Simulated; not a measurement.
# Run report: Ge$_{3}$Bi$_{2}$Au, geometry relaxation (part 1 of 2)

System: Ge$_{3}$Bi$_{2}$Au (Fmmm, 12 atoms in the cell).
Method: DFT PBEsol, scalar-relativistic, plane waves, PAW, no spin polarisation.

The structure derives from an entry of the Crystallography Open Database. It belongs to a series of runs on one base structure; here: Eu -> Bi on all its sites, cell and atoms relaxed.

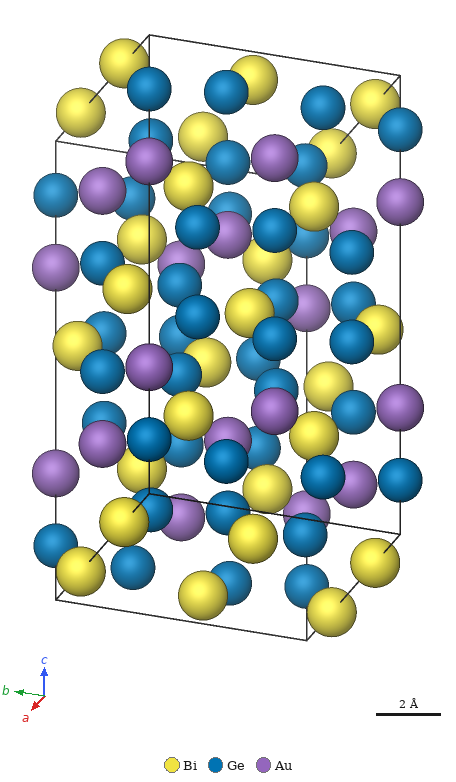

The starting structure (spheres-only view of the cell 4 times as large as that of the calculation, set on its symmetry axes, seen at an oblique angle). An atom can appear more than once, as a periodic image.

Key numbers

```tsv
quantity	value
outcome	converged
space group (tolerance 0.01 Å)	Fmmm (69)
electrons treated	182
free energy	−100501.2907 eV
Fermi energy	11.443 eV
gap on the k-point mesh	none (metallic)
pressure	0.01 GPa
final volume	288.83 Å³
largest force (length of the vector) at the end	0.005 eV/Å
final cell	a = 9.134 Å, b = 9.146 Å, c = 5.969 Å, α = 70.84°, β = 71.05°, γ = 38.12°
hardware	8 threads of Arm Neoverse V2, 24 GiB of memory available, shared host
wall time	71 s (CPU time 9.2 min)
peak memory	2.2 GiB
```

Spin–orbit coupling is left out, which matters for Au and Bi.

The input
```yaml
crystal:
  lattice:
    - [0.0, 4.1936358869, 8.0567103456]
    - [4.2542256344, 0.0, 8.0567103456]
    - [4.2542256344, 4.1936358869, 0.0]
  atoms:
    - { symbol: Bi, position: [0.7326163816, 0.2673836184, 0.7326163816] }
    - { symbol: Bi, position: [0.2673836184, 0.7326163816, 0.2673836184] }
    - { symbol: Bi, position: [0.75, 0.75, 0.75] }
    - { symbol: Bi, position: [0.25, 0.25, 0.25] }
    - { symbol: Ge, position: [0.1180500722, 0.1180500722, 0.8819499278] }
    - { symbol: Ge, position: [0.8819499278, 0.8819499278, 0.1180500722] }
    - { symbol: Ge, position: [0.7902142793, 0.4049952439, 0.2097857207] }
    - { symbol: Ge, position: [0.2097857207, 0.5950047561, 0.7902142793] }
    - { symbol: Ge, position: [0.5950047561, 0.2097857207, 0.4049952439] }
    - { symbol: Ge, position: [0.4049952439, 0.7902142793, 0.5950047561] }
    - { symbol: Au, position: [0.7242282025, 0.7242282025, 0.2757717975] }
    - { symbol: Au, position: [0.2757717975, 0.2757717975, 0.7242282025] }
basis:
  ecutwfc: 420
kpoints:
  mp_grid: { grid: [6, 6, 6] }
hamiltonian:
  xc: pbesol
scf:
  occupations: { method: gaussian, width: 0.05 }
output:
  forces: true
  stress: true
  eigenvalues: true
relax:
  adjacent_minimum: "off"
  f_tol: 0.01
  max_steps: 50
  cell: { stress_tol: 0.1 }
```

Launched with:
```bash
dft run input.yaml --threads 8 --pin off --max-ram 14336MiB --backend cpu --events-out ev --progress --plain --runs-dir out
```

Log
```
Engine: dft, aarch64-unknown-linux-gnu
Pseudopotentials: kind: paw
Pseudopotential: Bi, paw, valence charge 15, recommended cutoff 420 eV (normal), Bi.paw
Pseudopotential: Ge, paw, valence charge 14, recommended cutoff 420 eV (normal), Ge.paw
Pseudopotential: Au, paw, valence charge 19, recommended cutoff 420 eV (normal), Au.paw
Functional definition: PBEsol
  exchange = pbesol_x
  correlation = pbesol_c
Crystal: 12 atoms, lattice volume = 287.474 Å³
Basis set: ecut = 420 eV, 5599 PW (Γ), exchange–correlation on 128×128×80 points (8 copies of the dense FFT grid, shifted against one another)
Bands: 110, of which v1, the nominal top of the filled ones, is band 91 counted from 1 (90 counted from 0)
Symmetry: 8 space group operations
Space group: Fmmm (ITA 69), of the structure as read, at distance tolerance 6.6e-5 Å
k-points: 46 of 216
Non-local potential: Bi, projectors of the file, l = 0: 2, l = 1: 2, l = 2: 2, l = 3: 2
Non-local potential: Ge, projectors of the file, l = 0: 2, l = 1: 2, l = 2: 3, l = 3: 1
Non-local potential: Au, projectors of the file, l = 0: 3, l = 1: 2, l = 2: 2, l = 3: 1
PAW form: soft (Blöchl's): semilocal exchange-correlation on the pseudo side does not see the compensation charge
PAW frozen core: Bi, regenerated for the run's functional, and the local potential with it (the file was generated under x = pbe(κ = 0.804, μ = 0.2195149727645171), c = pbe(β = 0.06672455060314922))
PAW frozen core: Ge, regenerated for the run's functional, and the local potential with it (the file was generated under x = pbe(κ = 0.804, μ = 0.2195149727645171), c = pbe(β = 0.06672455060314922))
PAW frozen core: Au, regenerated for the run's functional, and the local potential with it (the file was generated under x = pbe(κ = 0.804, μ = 0.2195149727645171), c = pbe(β = 0.06672455060314922))
PAW one-centre angular grid: Bi, 590 points (default); XC on 64 Gauss nodes
PAW one-centre angular grid: Ge, 590 points (default); XC on 64 Gauss nodes
PAW one-centre angular grid: Au, 590 points (default); XC on 64 Gauss nodes
Initial density: superposition of atomic densities (neutral atoms: chi_scale 0, normalization atom), corrected by the library's trained network
Initial wavefunctions: pseudopotential atomic-orbital guess
Functional: x = pbesol(κ = 0.804, μ = 0.12345679012345678), c = pbesol(β = 0.046)
SCF iter   1: F=—  HF=-100501.278296 eV  |F-HF|=—  |Δ(HF+E_count)|=         —  Δρ=3.35e-3  dr2=6.78e-2  ethr=1.77e-3  ⟨swp⟩=5.9  Hψ=17515  notcnv=0  defer=42
preconditioner: auto → Kerker (q_TF=auto, 2.528 Å⁻¹)  [metal: Δε(μ)=0.009 eV  Ē_g=19.581 eV  σ=0.050 eV  W_gap=0.10  n_scr=78 (ndim 8)  ℏωp=28.2 eV  f_vac=0.000  D(μ)=4.30/eV (n_scr^D=24)]
SCF iter   2: F=—  HF=-100501.271942 eV  |F-HF|=—  |Δ(HF+E_count)|=   6.35e-3  Δρ=1.78e-3  dr2=2.73e-2  ethr=3.72e-5  ⟨swp⟩=2.6  Hψ=8925  notcnv=0  defer=272
SCF iter   3: F=—  HF=-100501.268094 eV  |F-HF|=—  |Δ(HF+E_count)|=   3.85e-3  Δρ=6.61e-4  dr2=4.84e-3  ethr=1.50e-5  ⟨swp⟩=2.0  Hψ=4968  notcnv=0  defer=272
SCF iter   4: F=—  HF=-100501.267200 eV  |F-HF|=—  |Δ(HF+E_count)|=   8.94e-4  Δρ=2.57e-4  dr2=4.96e-4  ethr=2.66e-6  ⟨swp⟩=2.0  Hψ=8367  notcnv=0  defer=272
SCF iter   5: F=—  HF=-100501.267151 eV  |F-HF|=—  |Δ(HF+E_count)|=   4.85e-5  Δρ=1.02e-4  dr2=1.19e-4  ethr=2.73e-7  ⟨swp⟩=3.0  Hψ=8442  notcnv=0  defer=272
SCF iter   6: F=—  HF=-100501.267134 eV  |F-HF|=—  |Δ(HF+E_count)|=   1.72e-5  Δρ=3.98e-5  dr2=1.04e-5  ethr=6.51e-8  ⟨swp⟩=2.0  Hψ=5180  notcnv=0  defer=272
SCF iter   7: F=—  HF=-100501.267115 eV  |F-HF|=—  |Δ(HF+E_count)|=   1.86e-5  Δρ=1.18e-5  dr2=6.39e-7  ethr=5.74e-9  ⟨swp⟩=2.0  Hψ=6035  notcnv=0  defer=286
SCF iter   8: F=-100501.267115 eV  HF=-100501.267115 eV  |F-HF|=6.77e-8  |Δ(HF+E_count)|=   1.30e-8  Δρ=4.22e-6  dr2=7.08e-8  ethr=5.49e-11  ⟨swp⟩=10.3  Hψ=24636  notcnv=0
SCF 1 converged in 8 iterations: F = -100501.267115 eV  dr2 = 7.08e-8
  greatest PAW one-centre occupation: 1.001 electrons in one spin orbital (limit 2), on the Au atom at site 11 (counted from 0), in its partial waves of l = 0
relax step   1: F+E_penalty+E_count = -100501.26711541 eV  Δ(F+E_penalty+E_count) = +0.000e0 eV  max|allowed force component| = 7.479e-2 eV/Å  Δτ_max = 0.0000 Å  P = -0.106 GPa  Ω = 287.474 Å³  (8 SCF iters, dr2 threshold 1.00e-7 eV, accepted)
Crystal: 12 atoms, lattice volume = 288.002 Å³
Basis set: ecut = 420 eV, 5579 PW (Γ), exchange–correlation on 128×128×80 points (8 copies of the dense FFT grid, shifted against one another)
Initial density: handed on by an earlier stage of this run
Initial wavefunctions: those handed on with the density
iter 1 solved again at ethr=3.20e-5 eV; its pass at ethr=3.10e-3 eV (dr2=5.82e-2 eV) is discarded
SCF iter   1: F=—  HF=-100501.299899 eV  |F-HF|=—  |Δ(HF+E_count)|=         —  Δρ=3.89e-3  dr2=5.88e-2  ethr=3.20e-5  ⟨swp⟩=2.3  Hψ=21575  notcnv=0
preconditioner: auto → Kerker (q_TF=auto, 2.527 Å⁻¹)  [metal: Δε(μ)=0.005 eV  Ē_g=19.633 eV  σ=0.050 eV  W_gap=0.05  n_scr=78 (ndim 8)  ℏωp=28.2 eV  f_vac=0.000  D(μ)=3.88/eV (n_scr^D=16)]
SCF iter   2: F=—  HF=-100501.287338 eV  |F-HF|=—  |Δ(HF+E_count)|=   1.26e-2  Δρ=2.11e-3  dr2=1.81e-2  ethr=3.20e-5  ⟨swp⟩=2.0  Hψ=5538  notcnv=0
SCF iter   3: F=—  HF=-100501.282089 eV  |F-HF|=—  |Δ(HF+E_count)|=   5.25e-3  Δρ=2.60e-4  dr2=2.66e-4  ethr=9.94e-6  ⟨swp⟩=2.0  Hψ=9149  notcnv=0
SCF iter   4: F=—  HF=-100501.282010 eV  |F-HF|=—  |Δ(HF+E_count)|=   7.87e-5  Δρ=1.15e-4  dr2=5.92e-5  ethr=1.46e-7  ⟨swp⟩=2.0  Hψ=8885  notcnv=0
SCF iter   5: F=—  HF=-100501.281979 eV  |F-HF|=—  |Δ(HF+E_count)|=   3.12e-5  Δρ=4.38e-5  dr2=1.35e-5  ethr=3.25e-8  ⟨swp⟩=2.0  Hψ=8866  notcnv=0
SCF iter   6: F=—  HF=-100501.281977 eV  |F-HF|=—  |Δ(HF+E_count)|=   2.09e-6  Δρ=2.16e-5  dr2=2.05e-6  ethr=7.41e-9  ⟨swp⟩=2.5  Hψ=8827  notcnv=0
SCF iter   7: F=-100501.281976 eV  HF=-100501.281977 eV  |F-HF|=6.11e-8  |Δ(HF+E_count)|=   4.42e-7  Δρ=5.39e-6  dr2=1.62e-7  ethr=1.92e-10  ⟨swp⟩=6.7  Hψ=19623  notcnv=0
SCF 2 converged in 7 iterations: F = -100501.281976 eV  dr2 = 1.62e-7
relax step   2: F+E_penalty+E_count = -100501.28197650 eV  Δ(F+E_penalty+E_count) = -1.486e-2 eV  max|allowed force component| = 4.210e-2 eV/Å  Δτ_max = 0.0425 Å  P = +0.030 GPa  Ω = 288.002 Å³  energy of the carried Pulay correction = -1.020e-4 eV  (7 SCF iters, dr2 threshold 3.50e-7 eV, accepted)
Crystal: 12 atoms, lattice volume = 288.652 Å³
Basis set: ecut = 420 eV, 5575 PW (Γ), exchange–correlation on 128×128×80 points (8 copies of the dense FFT grid, shifted against one another)
iter 1 solved again at ethr=6.04e-5 eV; its pass at ethr=3.10e-3 eV (dr2=1.10e-1 eV) is discarded
SCF iter   1: F=—  HF=-100501.323623 eV  |F-HF|=—  |Δ(HF+E_count)|=         —  Δρ=5.47e-3  dr2=1.14e-1  ethr=6.04e-5  ⟨swp⟩=2.2  Hψ=19758  notcnv=0
preconditioner: auto → Kerker (q_TF=auto, 2.526 Å⁻¹)  [metal: Δε(μ)=0.005 eV  Ē_g=19.641 eV  σ=0.050 eV  W_gap=0.05  n_scr=78 (ndim 8)  ℏωp=28.2 eV  f_vac=0.000  D(μ)=3.57/eV (n_scr^D=14)]
SCF iter   2: F=—  HF=-100501.299144 eV  |F-HF|=—  |Δ(HF+E_count)|=   2.45e-2  Δρ=3.00e-3  dr2=3.56e-2  ethr=6.04e-5  ⟨swp⟩=2.0  Hψ=5571  notcnv=0
SCF iter   3: F=—  HF=-100501.289092 eV  |F-HF|=—  |Δ(HF+E_count)|=   1.01e-2  Δρ=3.51e-4  dr2=3.37e-4  ethr=1.96e-5  ⟨swp⟩=2.0  Hψ=9589  notcnv=0
SCF iter   4: F=—  HF=-100501.289075 eV  |F-HF|=—  |Δ(HF+E_count)|=   1.71e-5  Δρ=1.42e-4  dr2=7.23e-5  ethr=1.85e-7  ⟨swp⟩=2.0  Hψ=9156  notcnv=0
SCF iter   5: F=—  HF=-100501.288953 eV  |F-HF|=—  |Δ(HF+E_count)|=   1.22e-4  Δρ=5.33e-5  dr2=2.00e-5  ethr=3.97e-8  ⟨swp⟩=2.0  Hψ=8874  notcnv=0
SCF iter   6: F=—  HF=-100501.288950 eV  |F-HF|=—  |Δ(HF+E_count)|=   3.13e-6  Δρ=2.60e-5  dr2=2.62e-6  ethr=1.10e-8  ⟨swp⟩=2.0  Hψ=7963  notcnv=0
SCF iter   7: F=—  HF=-100501.288949 eV  |F-HF|=—  |Δ(HF+E_count)|=   5.60e-7  Δρ=9.03e-6  dr2=3.26e-7  ethr=1.44e-9  ⟨swp⟩=2.0  Hψ=9250  notcnv=0
SCF iter   8: F=-100501.288949 eV  HF=-100501.288949 eV  |F-HF|=2.26e-9  |Δ(HF+E_count)|=   3.98e-8  Δρ=2.50e-6  dr2=2.18e-8  ethr=6.09e-11  ⟨swp⟩=5.1  Hψ=16815  notcnv=0
SCF 3 converged in 8 iterations: F = -100501.288949 eV  dr2 = 2.18e-8
relax step   3: F+E_penalty+E_count = -100501.28894941 eV  Δ(F+E_penalty+E_count) = -6.973e-3 eV  max|allowed force component| = 4.939e-2 eV/Å  Δτ_max = 0.0585 Å  P = +0.077 GPa  Ω = 288.652 Å³  energy of the carried Pulay correction = -2.275e-4 eV  (8 SCF iters, dr2 threshold 1.11e-7 eV, accepted)
Crystal: 12 atoms, lattice volume = 289.286 Å³
Basis set: ecut = 420 eV, 5591 PW (Γ), exchange–correlation on 128×128×80 points (8 copies of the dense FFT grid, shifted against one another)
iter 1 solved again at ethr=3.28e-6 eV; its pass at ethr=3.10e-3 eV (dr2=5.97e-3 eV) is discarded
SCF iter   1: F=—  HF=-100501.292061 eV  |F-HF|=—  |Δ(HF+E_count)|=         —  Δρ=1.38e-3  dr2=6.21e-3  ethr=3.28e-6  ⟨swp⟩=2.1  Hψ=20794  notcnv=0
preconditioner: auto → Kerker (q_TF=auto, 2.526 Å⁻¹)  [metal: Δε(μ)=0.019 eV  Ē_g=19.633 eV  σ=0.050 eV  W_gap=0.21  n_scr=78 (ndim 8)  ℏωp=28.1 eV  f_vac=0.000  D(μ)=3.55/eV (n_scr^D=12)]
SCF iter   2: F=—  HF=-100501.290666 eV  |F-HF|=—  |Δ(HF+E_count)|=   1.39e-3  Δρ=7.47e-4  dr2=1.89e-3  ethr=3.28e-6  ⟨swp⟩=2.0  Hψ=5606  notcnv=0
SCF iter   3: F=—  HF=-100501.290088 eV  |F-HF|=—  |Δ(HF+E_count)|=   5.78e-4  Δρ=9.11e-5  dr2=6.44e-5  ethr=1.04e-6  ⟨swp⟩=2.0  Hψ=9145  notcnv=0
SCF iter   4: F=—  HF=-100501.289980 eV  |F-HF|=—  |Δ(HF+E_count)|=   1.08e-4  Δρ=4.36e-5  dr2=1.20e-5  ethr=3.54e-8  ⟨swp⟩=2.0  Hψ=7932  notcnv=0
SCF iter   5: F=—  HF=-100501.289977 eV  |F-HF|=—  |Δ(HF+E_count)|=   2.43e-6  Δρ=1.54e-5  dr2=1.61e-6  ethr=6.57e-9  ⟨swp⟩=2.0  Hψ=8974  notcnv=0
SCF iter   6: F=—  HF=-100501.289977 eV  |F-HF|=—  |Δ(HF+E_count)|=   2.61e-7  Δρ=8.09e-6  dr2=2.86e-7  ethr=8.87e-10  ⟨swp⟩=2.0  Hψ=8881  notcnv=0
SCF iter   7: F=-100501.289977 eV  HF=-100501.289977 eV  |F-HF|=7.92e-9  |Δ(HF+E_count)|=   1.43e-7  Δρ=2.45e-6  dr2=3.00e-8  ethr=8.38e-11  ⟨swp⟩=4.5  Hψ=17270  notcnv=0
SCF 4 converged in 7 iterations: F = -100501.289977 eV  dr2 = 3.00e-8
relax step   4: F+E_penalty+E_count = -100501.28997680 eV  Δ(F+E_penalty+E_count) = -1.027e-3 eV  max|allowed force component| = 1.900e-2 eV/Å  Δτ_max = 0.0184 Å  P = -0.053 GPa  Ω = 289.286 Å³  energy of the carried Pulay correction = -3.495e-4 eV  (7 SCF iters, dr2 threshold 1.52e-7 eV, accepted)
Crystal: 12 atoms, lattice volume = 288.826 Å³
Basis set: ecut = 420 eV, 5587 PW (Γ), exchange–correlation on 128×128×80 points (8 copies of the dense FFT grid, shifted against one another)
iter 1 solved again at ethr=1.33e-6 eV; its pass at ethr=3.10e-3 eV (dr2=2.41e-3 eV) is discarded
SCF iter   1: F=—  HF=-100501.291318 eV  |F-HF|=—  |Δ(HF+E_count)|=         —  Δρ=8.34e-4  dr2=2.59e-3  ethr=1.33e-6  ⟨swp⟩=2.0  Hψ=19024  notcnv=0
preconditioner: auto → Kerker (q_TF=auto, 2.526 Å⁻¹)  [metal: Δε(μ)=0.023 eV  Ē_g=19.634 eV  σ=0.050 eV  W_gap=0.25  n_scr=78 (ndim 8)  ℏωp=28.2 eV  f_vac=0.000  D(μ)=3.45/eV (n_scr^D=10)]
SCF iter   2: F=—  HF=-100501.290739 eV  |F-HF|=—  |Δ(HF+E_count)|=   5.78e-4  Δρ=4.47e-4  dr2=7.56e-4  ethr=1.33e-6  ⟨swp⟩=2.0  Hψ=5650  notcnv=0
SCF iter   3: F=—  HF=-100501.290514 eV  |F-HF|=—  |Δ(HF+E_count)|=   2.25e-4  Δρ=5.74e-5  dr2=2.26e-5  ethr=4.15e-7  ⟨swp⟩=2.0  Hψ=9018  notcnv=0
SCF iter   4: F=—  HF=-100501.290477 eV  |F-HF|=—  |Δ(HF+E_count)|=   3.75e-5  Δρ=2.62e-5  dr2=4.09e-6  ethr=1.24e-8  ⟨swp⟩=2.0  Hψ=8891  notcnv=0
SCF iter   5: F=—  HF=-100501.290465 eV  |F-HF|=—  |Δ(HF+E_count)|=   1.14e-5  Δρ=1.08e-5  dr2=9.09e-7  ethr=2.25e-9  ⟨swp⟩=2.0  Hψ=8839  notcnv=0
SCF iter   6: F=—  HF=-100501.290465 eV  |F-HF|=—  |Δ(HF+E_count)|=   1.64e-7  Δρ=4.94e-6  dr2=1.91e-7  ethr=4.99e-10  ⟨swp⟩=2.0  Hψ=8863  notcnv=0
SCF iter   7: F=-100501.290465 eV  HF=-100501.290465 eV  |F-HF|=7.41e-9  |Δ(HF+E_count)|=   2.74e-8  Δρ=1.49e-6  dr2=1.35e-8  ethr=1.24e-11  ⟨swp⟩=3.0  Hψ=18216  notcnv=0
SCF 5 converged in 7 iterations: F = -100501.290465 eV  dr2 = 1.35e-8
relax step   5: F+E_penalty+E_count = -100501.29046499 eV  Δ(F+E_penalty+E_count) = -4.882e-4 eV  max|allowed force component| = 4.791e-3 eV/Å  Δτ_max = 0.0096 Å  P = +0.011 GPa  Ω = 288.826 Å³  energy of the carried Pulay correction = -2.609e-4 eV  (7 SCF iters, dr2 threshold 2.26e-8 eV, accepted)
Initial wavefunctions: pseudopotential atomic-orbital guess (no wavefunctions were taken with the density)
iter 1 solved again at ethr=8.44e-8 eV; its pass at ethr=3.10e-3 eV (dr2=1.54e-4 eV) is discarded
SCF iter   1: F=—  HF=-100501.290064 eV  |F-HF|=—  |Δ(HF+E_count)|=         —  Δρ=3.94e-4  dr2=9.35e-6  ethr=8.44e-8  ⟨swp⟩=4.3  Hψ=32124  notcnv=0
preconditioner: auto → Kerker (q_TF=auto, 2.526 Å⁻¹)  [metal: Δε(μ)=0.022 eV  Ē_g=19.635 eV  σ=0.050 eV  W_gap=0.24  n_scr=78 (ndim 8)  ℏωp=28.2 eV  f_vac=0.000  D(μ)=3.45/eV (n_scr^D=10)]
SCF iter   2: F=—  HF=-100501.290543 eV  |F-HF|=—  |Δ(HF+E_count)|=   4.79e-4  Δρ=2.00e-4  dr2=2.40e-6  ethr=5.14e-9  ⟨swp⟩=2.0  Hψ=5655  notcnv=0
SCF iter   3: F=—  HF=-100501.290746 eV  |F-HF|=—  |Δ(HF+E_count)|=   2.04e-4  Δρ=1.68e-6  dr2=5.65e-9  ethr=1.32e-9  ⟨swp⟩=1.5  Hψ=5110  notcnv=0
SCF iter   4: F=—  HF=-100501.290746 eV  |F-HF|=—  |Δ(HF+E_count)|=   8.02e-9  Δρ=5.82e-7  dr2=2.05e-9  ethr=1.00e-12  ⟨swp⟩=6.9  Hψ=23848  notcnv=0
SCF iter   5: F=—  HF=-100501.290746 eV  |F-HF|=—  |Δ(HF+E_count)|=  5.09e-10  Δρ=3.02e-7  dr2=9.01e-10  ethr=1.13e-12  ⟨swp⟩=2.0  Hψ=6821  notcnv=0
SCF iter   6: F=-100501.290746 eV  HF=-100501.290746 eV  |F-HF|=1.46e-10  |Δ(HF+E_count)|=  1.60e-10  Δρ=1.32e-7  dr2=2.15e-10  ethr=1.00e-12  ⟨swp⟩=4.0  Hψ=14649  notcnv=0
SCF 6 converged in 6 iterations: F = -100501.290746 eV  dr2 = 2.15e-10
relax step   6: F+E_penalty+E_count = -100501.29074646 eV  Δ(F+E_penalty+E_count) = -2.815e-4 eV  max|allowed force component| = 4.795e-3 eV/Å  Δτ_max = 0.0000 Å  P = +0.010 GPa  Ω = 288.826 Å³  stress off target by 2.68e-2 GPa  SCF on the basis re-selected at this cell (its energy is not comparable with the rows above)  (6 SCF iters)
```

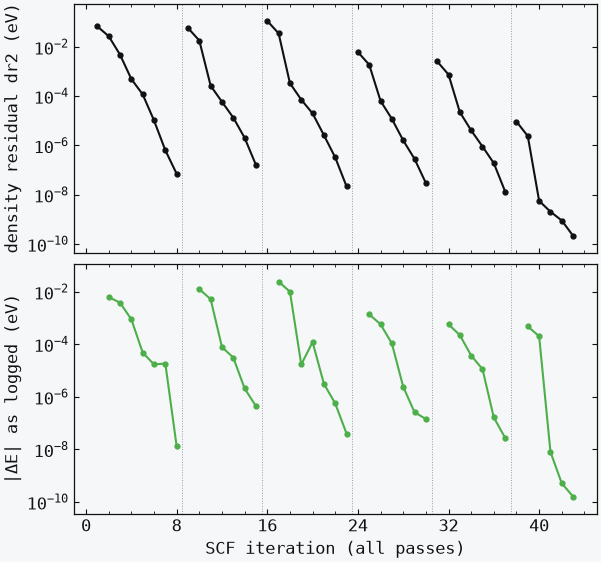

Convergence of the self-consistent field: density residual dr2 and size of the energy change against the SCF iteration. The dotted lines part the SCF passes of the relaxation: geometry steps, rejected trials and re-solves on a re-selected basis. The 6 passes take 6 to 8 iterations each, 43 in all.

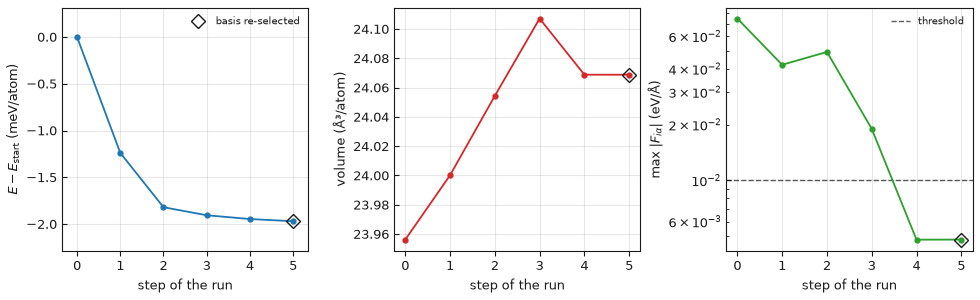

Progress of the relaxation, step by step (the first geometry is step 0 here and step 1 in the log).
